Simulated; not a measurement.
**Hybrid functionals on glassy Ba4.1Hf30.6O65.3 (121 atoms)**

What does exact exchange change in glassy Ba4.1Hf30.6O65.3 (121 atoms)?

Main program and level: unnamed code; Kohn-Sham DFT, PBE, PAW (set soft_2), plane waves.

Measured values to set the calculation against. The Hf-O bond length of an amorphous hafnium oxide film with 12% of Hf replaced by Ba, grown by pulsed laser deposition, was obtained by fitting Hf L3-edge EXAFS (“Structure-evolution-designed amorphous oxides for dielectric energy storage”, 2023, PMC10213053): nearest Hf–O distance 2.08 Å.

**1. Set-up**

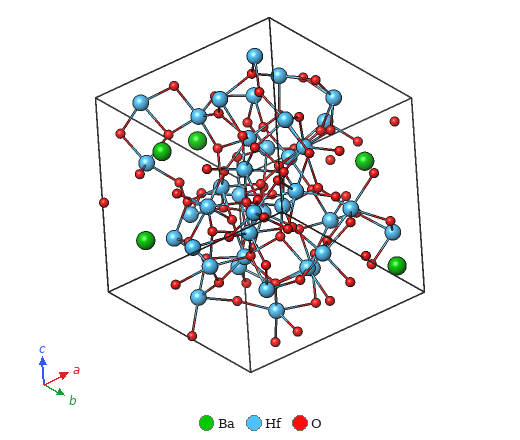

The cell as given, from a free direction (barium green, hafnium blue, oxygen red). Bonds to atoms that aren't drawn are left out. Some periodic images of atoms are drawn too.

The cell holds 121 atoms: 5 Ba, 37 Hf and 79 O. Cell: a = 11.844 Å, b = 11.844 Å, c = 11.844 Å, α = 90.0°, β = 90.0°, γ = 90.0°. 121 atoms (5 Ba, 37 Zr, 79 O) placed at random at 5.15 g/cm³, melted at 4500 K for 20 ps at fixed volume with the Morse and Coulomb pair potential with partial charges (Pedone, Malavasi, Menziani, Cormack and Segre, J. Phys. Chem. B 110, 11780 (2006)). Quenched from 4500 K to 300 K at 20 K/ps and fixed volume, held 20 ps at zero pressure. Then Zr was replaced by Hf (the potential has no terms for the new elements, so the cell is a start for a DFT relaxation).

What the set-up can't give: The quench rate of 20 K/ps is orders of magnitude faster than experiment, which tends to freeze in extra defects. The network of bonds at the start is that of the classical potential that made the cell, and needn't be the one that DFT or experiment would give. Only the Γ point is sampled, in a cell whose shortest periodic width is 12 Å. The levels lack spin–orbit coupling, which is large for the heavy elements here.

**2. Plane-wave single point**

The first run fixes the reference, at a cutoff of 420 eV.

The input, input.yaml:

```yaml
crystal:
  lattice:
    - [11.84387, 0.0, 0.0]
    - [0.0, 11.84387, 0.0]
    - [0.0, 0.0, 11.84387]
  atoms:
    - { symbol: Ba, position: [0.85, 0.82379, 0.66328] }
    - { symbol: Ba, position: [0.1396, 0.11506, 0.2547] }
    - { symbol: Ba, position: [0.17667, 0.49328, 0.90998] }
    - { symbol: Ba, position: [0.98661, 0.83064, 0.0707] }
    - { symbol: Ba, position: [0.29773, 0.07016, 0.62916] }
    - { symbol: Hf, position: [0.5816, 0.62602, 0.71347] }
    - { symbol: Hf, position: [0.58987, 0.88433, 0.49111] }
    - { symbol: Hf, position: [0.58168, 0.29778, 0.18738] }
    - { symbol: Hf, position: [0.13544, 0.83088, 0.7867] }
    - { symbol: Hf, position: [0.78082, 0.32914, 0.92716] }
    - { symbol: Hf, position: [0.3117, 0.34652, 0.14643] }
    - { symbol: Hf, position: [0.36565, 0.28867, 0.40798] }
    - { symbol: Hf, position: [0.51295, 0.48762, 0.00178] }
    - { symbol: Hf, position: [0.47963, 0.0109, 0.03522] }
    - { symbol: Hf, position: [0.66908, 0.78989, 0.92892] }
    - { symbol: Hf, position: [0.31833, 0.45957, 0.59974] }
    - { symbol: Hf, position: [0.06321, 0.57212, 0.18284] }
    - { symbol: Hf, position: [0.09283, 0.3846, 0.39725] }
    - { symbol: Hf, position: [0.76646, 0.09789, 0.13195] }
    - { symbol: Hf, position: [0.89167, 0.57307, 0.86896] }
    - { symbol: Hf, position: [0.32531, 0.74215, 0.57983] }
    - { symbol: Hf, position: [0.36555, 0.74959, 0.89959] }
    - { symbol: Hf, position: [0.04593, 0.28151, 0.76097] }
    - { symbol: Hf, position: [0.86596, 0.28501, 0.27936] }
    - { symbol: Hf, position: [0.54874, 0.74853, 0.20864] }
    - { symbol: Hf, position: [0.63448, 0.0772, 0.76209] }
    - { symbol: Hf, position: [0.36945, 0.26086, 0.8591] }
    - { symbol: Hf, position: [0.31707, 0.5976, 0.29773] }
    - { symbol: Hf, position: [0.86678, 0.97269, 0.35235] }
    - { symbol: Hf, position: [0.82156, 0.42554, 0.58493] }
    - { symbol: Hf, position: [0.94504, 0.13969, 0.55446] }
    - { symbol: Hf, position: [0.16656, 0.10992, 0.95096] }
    [... 83 atom lines left out ...]
    - { symbol: O, position: [0.23661, 0.50271, 0.15905] }
    - { symbol: O, position: [0.62433, 0.96555, 0.63536] }
    - { symbol: O, position: [0.21411, 0.60072, 0.59471] }
    - { symbol: O, position: [0.98803, 0.70527, 0.49589] }
    - { symbol: O, position: [0.98353, 0.88669, 0.83896] }
    - { symbol: O, position: [0.90264, 0.11174, 0.2476] }
kpoints:
  mp_grid: { grid: [1, 1, 1] }
hamiltonian:
  xc: pbe
scf:
  occupations: { method: fixed }
output:
  forces: true
  stress: true
  populations: true
  dos:
    method: { smearing: { sigma: 0.08 } }
    de: 0.1
    projected: { site_lists: { Ba: [Ba], Hf: [Hf], O: [O] } }
  eigenvalues: true
  write_density: true
  write_potential: true
  volumetric_format: npy
```

On the command line:

```sh
dft run input.yaml --threads 6 --pin off --max-ram 102400MiB --backend cuda --events-out ev --progress --plain --runs-dir out
```

Numbers of over 12 decimals in the logs are rounded to 6 here.

Log:

```text
Engine: dft, x86_64-unknown-linux-gnu
Pseudopotentials: kind: paw
Pseudopotential: Ba, paw, valence charge 10, recommended cutoff 420 eV (normal), Ba.paw
Pseudopotential: Hf, paw, valence charge 26, recommended cutoff 420 eV (normal), Hf.paw
Pseudopotential: O, paw, valence charge 6, recommended cutoff 420 eV (normal), O.paw
[... 5 lines on functional and potentials left out ...]
device memory: the entry about to start is reckoned to put 5.9 GiB on a device that reports 70.1 GiB free
GPU FFT provider: cuFFT
GPU libraries: cuBLAS 13.8.2, cuFFT 12.4.0, cuSOLVER 12.3.4
Crystal: 121 atoms, lattice volume = 1661.426 Å³
Basis set: ecut = 420 eV, 32423 PW (Γ), exchange–correlation on 160×160×160 points (8 copies of the dense FFT grid, shifted against one another)
Bands: 892, of which v1, the nominal top of the filled ones, is band 743 counted from 1 (742 counted from 0)
Symmetry: 1 space group operations
Space group: P1 (ITA 1), of the structure as read, at distance tolerance 1.2e-4 Å
k-points: 1
[... 7 lines on functional and potentials left out ...]
Initial density: superposition of atomic densities (neutral atoms: chi_scale 0, normalization atom), corrected by the library's trained network
Initial wavefunctions: pseudopotential atomic-orbital guess
GPU buffer pool allocated for 512000 grid points (all kernels)
GPU transforms: local potential and band sums: pruned to the plane-wave sphere, on 80×80×80
Functional: x = pbe(κ = 0.804, μ = 0.219515), c = pbe(β = 0.066725)
SCF iter   1: F=—  HF=-656461.675809 eV  |F-HF|=—  |Δ(HF+E_count)|=         —  Δρ=3.70e-3  dr2=2.63e-1  ethr=1.77e-3  ⟨swp⟩=4.0  Hψ=2720  notcnv=0  defer=147
preconditioner: auto → Resta (q_TF=auto, 2.678 Å⁻¹)  ε∞=4.9  [insulator: Δε(μ)=3.285 eV  Ē_g=17.311 eV  n_scr=514 (ndim 8)  ℏωp=34.2 eV  f_vac=0.099  ε∞_Penn≈4.9]
SCF iter   2: F=—  HF=-656461.647418 eV  |F-HF|=—  |Δ(HF+E_count)|=   2.84e-2  Δρ=1.88e-3  dr2=5.45e-2  ethr=1.77e-5  ⟨swp⟩=3.0  Hψ=1772  notcnv=0  defer=147
SCF iter   3: F=—  HF=-656461.655979 eV  |F-HF|=—  |Δ(HF+E_count)|=   8.56e-3  Δρ=8.19e-4  dr2=1.55e-2  ethr=3.67e-6  ⟨swp⟩=2.0  Hψ=1282  notcnv=0  defer=147
SCF iter   4: F=—  HF=-656461.648554 eV  |F-HF|=—  |Δ(HF+E_count)|=   7.43e-3  Δρ=2.52e-4  dr2=1.41e-3  ethr=1.04e-6  ⟨swp⟩=2.0  Hψ=1491  notcnv=0  defer=147
SCF iter   5: F=—  HF=-656461.649026 eV  |F-HF|=—  |Δ(HF+E_count)|=   4.72e-4  Δρ=1.48e-4  dr2=3.94e-4  ethr=9.47e-8  ⟨swp⟩=2.0  Hψ=1489  notcnv=0  defer=146
SCF iter   6: F=—  HF=-656461.648862 eV  |F-HF|=—  |Δ(HF+E_count)|=   1.64e-4  Δρ=4.56e-5  dr2=3.88e-5  ethr=2.65e-8  ⟨swp⟩=2.0  Hψ=1490  notcnv=0  defer=145
SCF iter   7: F=—  HF=-656461.657765 eV  |F-HF|=—  |Δ(HF+E_count)|=   8.90e-3  Δρ=3.13e-5  dr2=1.55e-5  ethr=2.61e-9  ⟨swp⟩=3.0  Hψ=1636  notcnv=0  defer=146
SCF iter   8: F=—  HF=-656461.657767 eV  |F-HF|=—  |Δ(HF+E_count)|=   1.44e-6  Δρ=1.13e-5  dr2=2.20e-6  ethr=1.05e-9  ⟨swp⟩=2.0  Hψ=1486  notcnv=0  defer=146
SCF iter   9: F=—  HF=-656461.657768 eV  |F-HF|=—  |Δ(HF+E_count)|=   9.84e-7  Δρ=3.74e-6  dr2=2.75e-7  ethr=1.48e-10  ⟨swp⟩=2.0  Hψ=1490  notcnv=0  defer=146
SCF iter  10: F=—  HF=-656461.657768 eV  |F-HF|=—  |Δ(HF+E_count)|=   1.81e-7  Δρ=3.06e-6  dr2=1.48e-7  ethr=6.73e-12  ⟨swp⟩=19.0  Hψ=9251  notcnv=0
SCF iter  11: F=-656461.657768 eV  HF=-656461.657768 eV  |F-HF|=3.03e-9  |Δ(HF+E_count)|=   9.78e-9  Δρ=1.02e-6  dr2=1.98e-8  ethr=6.73e-12  ⟨swp⟩=11.0  Hψ=9396  notcnv=0
SCF 1 converged in 11 iterations: F = -656461.657768 eV  dr2 = 1.98e-8
  greatest PAW one-centre occupation: 0.999 electrons in one spin orbital (limit 2), on the Hf atom at site 38 (counted from 0), in its partial waves of l = 0
SCF converged after 11 iterations
Free energy (F): -656461.657768 eV
Harris-Foulkes:  -656461.657768 eV  (|F-HF|=3.03e-9)
Internal energy: -656461.657768 eV  (E = F + TS)
E sigma→0 (E₀):  -656461.657768 eV
Fermi energy:    11.755884 eV
--- Per-component energies (eV) ---
  E_band       = -3719.962280
  E_kinetic    = 30168.138470
  E_local      = -278209.405896  (includes V_loc(G=0)·N_el)
  E_nonlocal   = -41923.058190
  E_hartree    = 127214.983248
  E_xc         = -17747.107949
  E_vxc        = -17932.447485  (∫ρ·V_xc dr)
  E_paw        = -294906.941595  (= ΣΔE_a)
  E_vpaw       = 49746.653596  (= ΣTr[D̂ρ^β])
  E_aug_tail   = 0.194171  (compensation charges beyond the density's cutoff)
  E_ewald      = -181058.460027
  E_smearing   = -0.000000  (= −TS)
  E_closure    = -0.000000  (closes the sum)
  Σ components = -656461.657768   (vs F -656461.657768, Δ=0.00e0)
--- Forces (eV/Å), atoms counted from 1 ---
  atom   1  Ba    -0.81203598     0.17945011    -0.29880437
  atom   2  Ba    -0.72743056     0.74791108     0.80594377
  atom   3  Ba     0.78018619     0.56820176    -0.11369218
  atom   4  Ba    -0.57827570     0.28634082    -0.25010788
  atom   5  Ba    -1.20879778     0.08185921     1.23450276
  atom   6  Hf     0.61660796     0.95655740    -0.90951137
  atom   7  Hf     2.27523678    -1.44588815     2.16705715
  atom   8  Hf    -0.96597328     0.48720111    -1.19985976
  atom   9  Hf     0.04241766     0.46980533     0.64633083
  atom  10  Hf    -0.11829317    -1.01401431     0.48877744
  atom  11  Hf    -1.28112088    -0.75667665     0.59967867
  atom  12  Hf     0.24251210     1.90005753     0.05442849
  atom  13  Hf     0.43993344     0.82905501    -0.19793588
  atom  14  Hf     0.60427758     0.74562672    -1.79164704
[...]
atom 120  O     -0.60572934     0.13823408     0.14530795
  atom 121  O      0.67804895     1.15907984     0.16764559
  max |Σ_I F_I| component: 7.51e-5 eV/Å
--- Stress (GPa, compression-positive) ---
       -1.664490       1.075798       0.008708
        1.075798      -3.425706       2.340261
        0.008708       2.340261      -3.597008
  P = ⅓ Tr σ = -2.8957 GPa (-28.957 kbar)
--- Band table (eV) ---
  k-point 0: bands = ["-50.2310", "-50.2153", "-49.8083", "-49.7843", [... 876 levels ...], "18.8466", "18.8518", "18.8905", "18.9529", "18.9781", "18.9986", "19.0424", "19.0635", "19.0894", "19.1174", "19.1386", "19.1872"]
--- Löwdin populations: 121 sites ---
  site symbol       q [e]
     0     Ba      8.1881
     1     Ba      8.1833
     2     Ba      8.1817
[...]
120      O      6.7040
  spilling = 0.003397 (of n_electrons = 1486.000000)
```

It took 5.5 s on 1 × NVIDIA H100 80GB HBM3 with 6 threads of AMD EPYC 7R13 (Zen 3), shared host; peak memory 1.4 GiB; 8 s of CPU time.

That memory is the host's; the program planned up to 5.9 GiB on the GPU.

Numbers from this run:

| Item | Value |
| --- | --- |
| free energy | -656461.6578 eV |
| free energy per atom | -5425.3030 eV/atom |
| SCF cycles | 11 |
| pressure | -2.896 GPa |
| r.m.s. force component | 0.6479 eV/Å |
| longest force | 3.459 eV/Å |
| Fermi energy | 11.76 eV |
| gap (highest filled to lowest empty level) | 3.232 eV |
| spilling of the projection | 0.003397 |

The r.m.s. force component of 0.65 eV/Å and the pressure of -2.9 GPa set the scale for the differences below.

[end of part 1 of 4]

[Logs are printed without paths, hosts, clocks, repeated set-up lines and the standing remarks that a program may print on its own settings, such as how far it seeks lower states.]

[Hosts, paths, dates, database ids (printed as entryN), source tags and the programs' standing remarks are cut or masked in the printed files.]
